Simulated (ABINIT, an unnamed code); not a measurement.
The system is BN, space group P6_3/mmc.

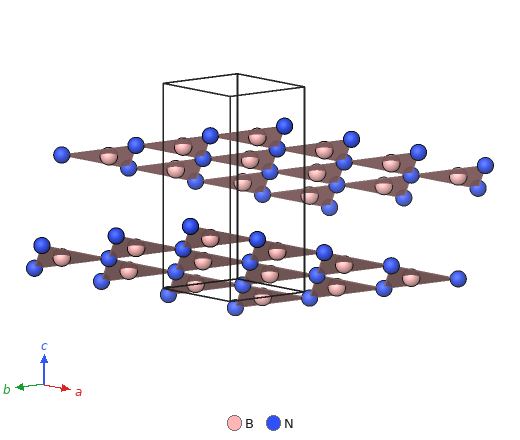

The structure (boron pink, nitrogen blue). 4×3×1 cells are drawn. Some periodic images of atoms are drawn too.

It takes space group P6_3/mmc (No. 194, hexagonal). Conventional cell: a = 2.489 Å, b = 2.489 Å, c = 6.493 Å, α = 90.00°, β = 90.00°, γ = 120.00°. B has 3 N at 1.44 Å nearest. N has 3 B at 1.44 Å nearest. Farther neighbours and most contacts between anions are not listed.

```
B N
1.0
     2.48916    0.00000    0.00000
    -1.24458    2.15568    0.00000
     0.00000    0.00000    6.49300
B N
2 2
Direct
  0.33333 0.66667 0.25000
  0.66667 0.33333 0.75000
  0.33333 0.66667 0.75000
  0.66667 0.33333 0.25000
```

Method: DFT LDA, scalar-relativistic, plane waves, PseudoDojo norm-conserving pseudopotentials (ABINIT 10.8.3). Run with cutoff 36 Ha, 9×9×4 k-mesh, nonlocal form Legendre, fixed occupations, acoustic sum rule “1”, chneut 1.

The database entry behind the starting cell differs from later determinations by our own check (about 0.3 % short, minor phase), so it need not match the best structure at ambient conditions.

**Question.** Give the high-frequency dielectric tensor at this level of theory.

With one main axis (hexagonal system), two principal values must be equal and the third, along that axis, is free. The principal values of the high-frequency dielectric tensor are 2.84, 4.84 and 4.84.

High-frequency dielectric tensor:

```
4.84 0.00 0.00
0.00 4.84 0.00
0.00 0.00 2.84
```

Wall times in the study that this comes from, which may hold more runs than are used here (ABINIT, LDA, BN, 4 atoms, k-mesh 9×9×4, cutoff 36 Ha), on shared hosts:

| run | hardware | wall time |
| --- | --- | --- |
| single point | 8 MPI ranks of Arm Neoverse V2 | 5.9 s |
| zone-centre linear response | 8 MPI ranks of Arm Neoverse V2 | 93 s |
| zone-centre analysis | 1 thread of Arm Neoverse V2 | 0.51 s |

Each time is that of one step. Some steps read the files of earlier runs, which need not all be listed here.

[Host names and launcher messages were left out of these logs when they were recorded.]

[Logs are printed without paths, hosts, clocks, repeated set-up lines and the standing remarks that a program may print on its own settings, such as how far it seeks lower states.]

[Hosts, paths, dates, database ids (printed as entryN), source tags and the programs' standing remarks are cut or masked in the printed files.]
